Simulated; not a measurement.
# SiC (P6_3mc):V_Si, thermodynamic levels from a 192-atom cell, part 2 of 2

Wanted: the transition levels of a vacancy in SiC (P6_3mc), from a cell of 192 host atoms with 1 Si taken out.

Place-levels on HSE06 runs: charge-transition levels and formation energies with image-charge correction and potential alignment at the atomic sites; PAW set soft_1.

So far. Step 5 (Levels against the band edges, PBEsol, a 2×2×2 shifted …): Under PBEsol the gap is 1.91 eV, (0/−1) 0.61 eV; the stage before (PBEsol, at other k-points) gave a gap of 1.92 eV and levels within 0.04 eV of these. Step 6 (Placing the levels, HSE06, the zone centre alone): Under HSE06 the gap is 2.92 eV, (0/−1) 1.24 eV; the stage before (PBEsol, at other k-points) gave a gap of 1.91 eV and levels within 0.63 eV of these.

In doubt: a hybrid run on one k-point (in some of the runs), which bears on gaps, levels and energies.

### 8. place-levels, HSE06, one point at (¼, ¼, ¼)

A charged cell interacts with its images and the background, and its potential has another zero than the host's. place-levels removes the first by a point-charge model, screened by the static dielectric constant since the ions have relaxed around the charge, and the second by comparing potentials at atoms far from the defect.

The host is a run of the defect-free crystal in the same cutoffs, grids and k-points, so that basis and sampling errors cancel in part in the differences. The host is run in a cell of 48 atoms on a matching mesh. Chemical potentials are energies per atom of Si (diamond), run with the same functional and cutoff.

Input file levels.hybq.yaml:

```yaml
host:
  run: host.hybq.run
states: [qm1_M3.hybq.run, q0_M2.hybq.run]
geometry_from:
  qm1_M3.hybq.run: qm1_M3.relax.run
  q0_M2.hybq.run: q0_M2.relax.run
  host.hybq.run: host.relax.run
chemical_potentials:
  Si:
    energy: -636.285588
    dataset: <sha256 of the dataset>
```

On the command line:

```console
> dft place-levels levels.hybq.yaml -- --threads 32 --pin off --max-ram 84787MiB --backend cuda --max-vram 78GiB
```

Numbers of over 12 decimals in the logs are rounded to 6 here.

What it wrote:

```text
[... repeated set-up lines and file paths are left out, and long positions are rounded to six places ...]
(0/-1) 1.257 eV above the valence edge, 1.639 eV under the conduction edge
formation energy of charge 0: +8.328 eV with the Fermi level at the valence edge
formation energy of charge -1: +9.585 eV with the Fermi level at the valence edge
  edges by hse06 of host.levels_from (<dir>), its mesh sampled to repeats of 19.49 Å (the valence edge +0.245 eV and the conduction edge -0.547 eV from those of the host's own run), gap 2.897 eV; the host is sampled to repeats of 19.49 Å
  the defect's cells are sampled to repeats of 19.49 Å, like sampling
  charge 0: +0.000 eV for its dipole among its images, +0.000 omitted
  charge -1: -84575.4124 eV with its correction of +0.263 eV, at epsilon [10.42, 10.42, 10.95], aligned at sites: -0.1117 eV, mean over 105 atomic sites at or beyond 6.16 Å from the host's site at [0.5000, 0.5001, 0.4997] by the defect at [0.5000, 0.5000, [...]
  of the host: (host) the levels' run: a hybrid's levels can ripple along a path where its exchange mesh is coarse, and an extremum then takes the crest, of which none of its warnings tells: converge the edges in the exchange mesh (kpoints.mp_grid)
  of states[1] (q0_M2.hybq.run): stability_check_not_made
  of states[0] (qm1_M3.hybq.run): how wide its charge is, is not read beside other atoms or cores, and a band state would take no correction. [...]
Finding the band edges on the unit cell
Warning: kpoints.mp_grid.shift: disabling space-group detection — at a shift other than 0 and half a step a hybrid functional's run that is held to the crystal's symmetry can end above its lowest state, and by default nothing tells of it, so the full k-mesh [...]
scf.lower_state_search is light: the run mostly follows only what its SCF or, in some runs, a test of equal spin channels shows. [...]
GPUs: using 1 of 1 available (devices: auto). Why no more are available: CUDA_VISIBLE_DEVICES is set in this process's environment, and the program uses only the GPUs that the variable selects. [...]
[...]
hybrid outer 1: dexx = +1.661e-2 eV, tail = 3.32e-5 eV
[...]
iter 4 solved again at ethr=6.21e-12 eV; its pass at ethr=1.95e-10 eV (dr2=2.98e-9 eV) is discarded
SCF iter   4: F=-5326.889418 eV  HF=-5326.889418 eV  |F-HF|=2.60e-10  |Δ(HF+E_count)|=   2.66e-8  Δρ=2.33e-6  dr2=5.00e-8  ethr=6.21e-12  ⟨swp⟩=3.4  Hψ=2870  notcnv=0
SCF 3 converged in 4 iterations: F = -5326.889418 eV  dr2 = 5.00e-8
[...]
hybrid outer 2: dexx = +4.045e-7 eV, tail = 1.04e-7 eV, Δε = 1.68e-3 eV (about 1.35e-4 eV left of the loop's levels)
[...]
NSCF: frozen V_eff on 216 k-points, pencils in batches of 32, up to order 160
[...]
NSCF: frozen V_eff on 13 k-points
[...]
hybrid SCF converged: 2 outer / 11 inner (+6 warm-up), last move |dexx| = 4.05e-7 eV, tail = 1.04e-7 eV
Stability not checked: this state was not tested for a lower state beside it, because the functional holds exact exchange (a hybrid, or Hartree-Fock), whose exchange loop this test does not read (fock_operator; see scf.lower_state_search)
Free energy (F): -5326.889418 eV
Frozen-core exchange: fock
[...]
Internal energy: -5326.889418 eV  (E = F + TS)
E sigma→0 (E₀):  -5326.889418 eV
Fermi energy:    8.702329 eV
[...]
--- Band table (eV; the first three rows and the last of 16) ---
[...]
[... further k-points left out ...]
  band table: 32 of 32 bands, residual norms ≤ 1.0e-3 eV; checked for missing levels (by a randomised test at every k-point, each value within 8.5e-4 eV of the level of its index if none is missing): settled at every k-point; [...]
  guard bands above this table: 4 of the run's 36 bands. The solve was not asked for them (output.publish_guard_bands: true or output.eigenvalues: true publishes all)
Analysis tables were printed to stdout; those that stand in <dir> are files there too
```

The job ended after 7.9 min (32 threads of Arm Neoverse V2, shared host).

Under HSE06 the gap is 2.90 eV, (0/−1) 1.26 eV.

Levels between the charges placed, in eV above the valence top:

|  | gap (eV) | (0/−1) |
| --- | --- | --- |
| HSE06 | 2.90 | 1.26 |

Corrections by state:

| charge | moment (μB) | image terms and alignment (eV) | band filling (eV) | ε used | over the lowest of its charge, as the program ranks them, band filling apart (eV) |
| --- | --- | --- | --- | --- | --- |
| 0 | 2.0 | 0.000 | - | - | 0.000 |
| −1 | 3.0 | 0.263 | - | principal values (10.42, 10.42, 10.95) | 0.000 |

From the program's caveats on the states, each cut to its opening words:

- charge 0 (2 μB), −1 (3 μB): flagged: stability check not made
- charge −1 (3 μB): how wide its charge is, is not read beside other atoms or cores, and a band state would take no correction

The host's formation energy from the elements is -0.323 eV per atom; it sets how far the chemical potentials can move.

Limit set by the element alone; other compounds of these elements are not counted. Chemical potentials from the elements' reference states: C 0.00 eV, Si -0.65 eV. Formation energy by charge state (C-rich; gap 2.90 eV):

| charge | at valence top (eV) | at conduction bottom (eV) | correction included (eV) |
| --- | --- | --- | --- |
| 0 | 7.68 | 7.68 | 0.00 |
| −1 | 8.94 | 6.04 | 0.26 |

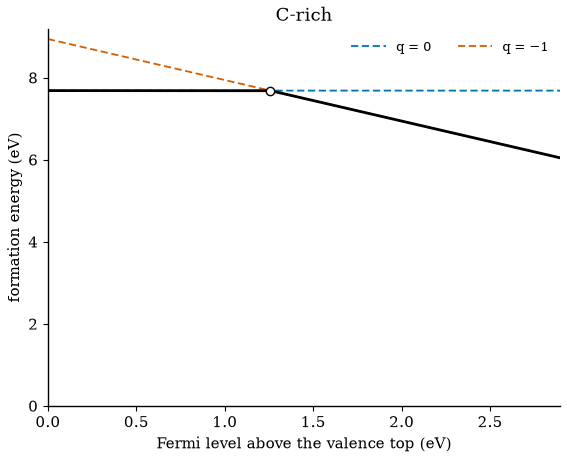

Formation energy against Fermi level; the thick line follows the lowest charge state and circles mark the transition levels.

Limit set by the element alone; other compounds of these elements are not counted. Chemical potentials from the elements' reference states: Si 0.00 eV, C -0.65 eV. Formation energies (Si-rich), with the Fermi level at the valence top and at the conduction bottom (gap 2.90 eV):

| charge | at valence top (eV) | at conduction bottom (eV) | correction included (eV) |
| --- | --- | --- | --- |
| 0 | 8.33 | 8.33 | 0.00 |
| −1 | 9.59 | 6.69 | 0.26 |

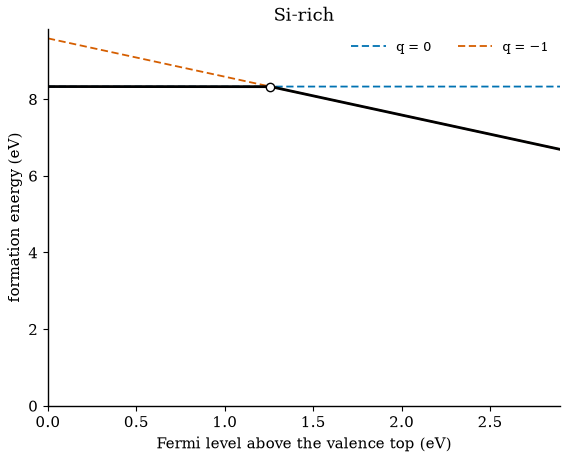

Formation energy against Fermi level; the thick line follows the lowest charge state and circles mark the transition levels.

### 9. Side by side

Levels between neighbouring charges, in eV above each run's own valence top:

|  | gap (eV) | (0/−1) | GPU time a state at this stage (restarts are quicker than cold starts) |
| --- | --- | --- | --- |
| PBEsol, zone centre alone | 1.89 | 0.70 | 3.1 s |
| PBEsol, (¼, ¼, ¼) | 1.92 | 0.65 | 6.8 s |
| PBEsol, 2×2×2 shifted mesh | 1.91 | 0.61 | 6.7 s |
| HSE06 on PBEsol structures, zone centre alone | 2.92 | 1.24 | 32 s |
| HSE06 on PBEsol structures, (¼, ¼, ¼) | 2.90 | 1.26 | 50 s |

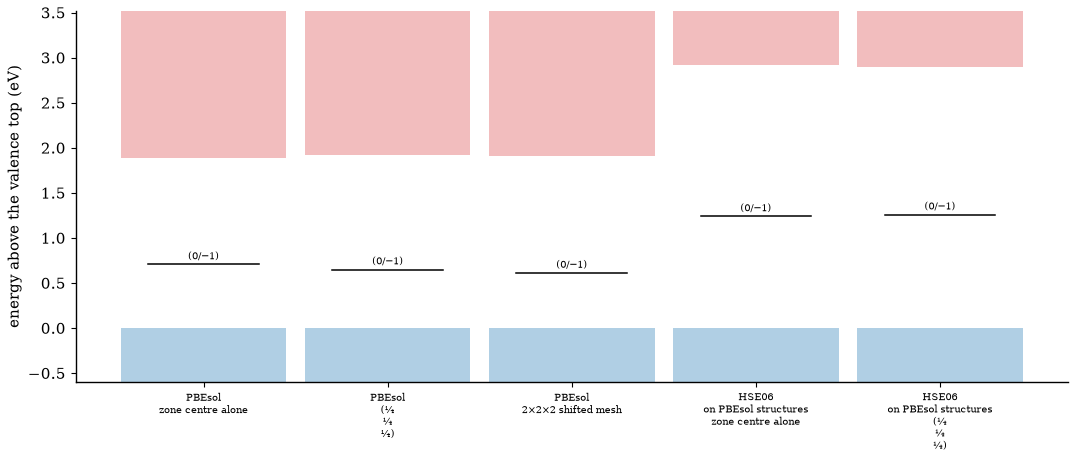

Levels between stable charges at each rung, each against its own band edges (shaded).

### 10. Outcome

```yaml
gap_of_the_host: 2.90 eV (HSE06)
level_0_minus_1: 1.26 eV above the valence top
lowest_of_the_charges_placed_just_above_the_valence_top_0p02_ev: 0
lowest_of_the_charges_placed_just_below_the_conduction_bottom_0p02_ev: −1
lowest_formation_energy_at_mid_gap_of_the_charges_run_c_rich: 7.49 eV
lowest_formation_energy_at_mid_gap_of_the_charges_run_si_rich: 8.14 eV
```

Of the charges placed (−1 and 0), the lowest changes at 1.26 eV (0/−1) above the valence top, in a gap of 2.90 eV. Charges above 0 and below −1 were not placed, so these runs say nothing of levels that involve them. States placed: 0 at 2 μB; −1 at 3 μB. Other spin states or structures, where not listed, weren't placed. Under PBEsol, the change of sampling (the zone centre alone against a 2×2×2 shifted mesh) moves a level by 0.09 eV, which is the scale of doubt on levels at the coarser sampling. Under PBEsol, the change of sampling (the zone centre alone against one point at (¼, ¼, ¼)) moves a level by 0.06 eV, which is the scale of doubt on levels at the coarser sampling. What this leaves open: one k-point off the zone centre stands for the whole zone; the structures are those of PBEsol; force components of up to 0.30 eV/Å remain in a run at the final settings.

Computed beside measured:

| quantity | measured | PBEsol | HSE06 |
| --- | --- | --- | --- |
| band gap (least gap of the host) (eV) | 3.03 | 1.91 (-1.12 eV) | 2.90 (-0.13 eV) |

Measured values from arxiv:1806.04908 (2018).

**Verdict.** For the band gap, of the levels listed nearest comes HSE06 (-0.13 eV) and farthest PBEsol (-1.12 eV). Zero-point and thermal motion shift the measured gap.

[Logs are printed without paths, hosts, clocks, repeated set-up lines and the standing remarks that a program may print on its own settings, such as how far it seeks lower states.]

[Hosts, paths, dates, database ids (printed as entryN), source tags and the programs' standing remarks are cut or masked in the printed files.]

[Where a table of states has a column of steps, it counts the stored structures, which are thinned; the runs took as many ionic steps or more.]

[A defect's name tells the site on which it was built; relaxed atoms can leave that site.]

[For some hosts the program warned that the k-mesh of the response run may be too coarse for force constants and the static dielectric constant; such warnings are not shown here.]
